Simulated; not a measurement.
# Optical absorption of ZnWO₄ by LDA, r²SCAN and PBEsol

ZnWO₄, monoclinic, space group P2/c (No. 13), with a = 4.699 Å, b = 5.729 Å, c = 4.937 Å and β = 90.6°. The same cell was run with LDA, r²SCAN and PBEsol on 6 × 4 × 4 k-points with the bands interpolated in between, from independent transitions between the bands. The plot shows ε₂ for a field along z.

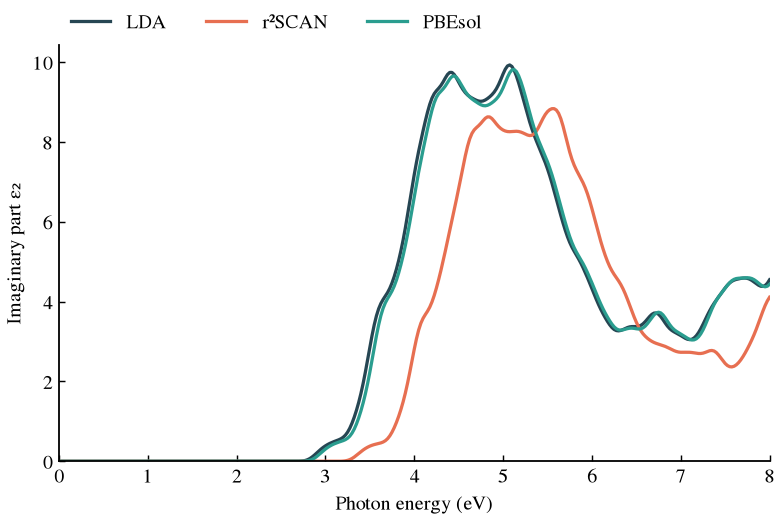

| functional | smallest vertical gap (eV) | ε∞, field along z |
| --- | --- | --- |
| LDA | 2.86 | 6.39 |
| r²SCAN | 3.33 | 5.61 |
| PBEsol | 2.90 | 6.32 |

r²SCAN opens the widest vertical gap, 3.33 eV, 0.47 eV more than LDA, and has the lowest ε∞. Moved up by 0.45 eV, the curve of LDA stays within 12 % of the tallest peak from that of r²SCAN. Excitons are missing, so measured absorption is stronger near its onset. Local fields are left out. All of these functionals as a rule give too small a gap. Spin–orbit coupling, sizeable for W, isn't included.

Values given without a source come from calculations.

Measured cost of the runs behind these results (SCF, optical response and bands, ZnWO4, 12 atoms, k-mesh 4×4×4, dense mesh 6×4×4), all on 4 threads of AMD EPYC 9R45 (Zen 5), shared host:

| level | cutoff | wall time |
| --- | --- | --- |
| PBEsol | 420 eV | 30 s |
| LDA | 420 eV | 29 s |
| r2SCAN | 500 eV | 46 s |
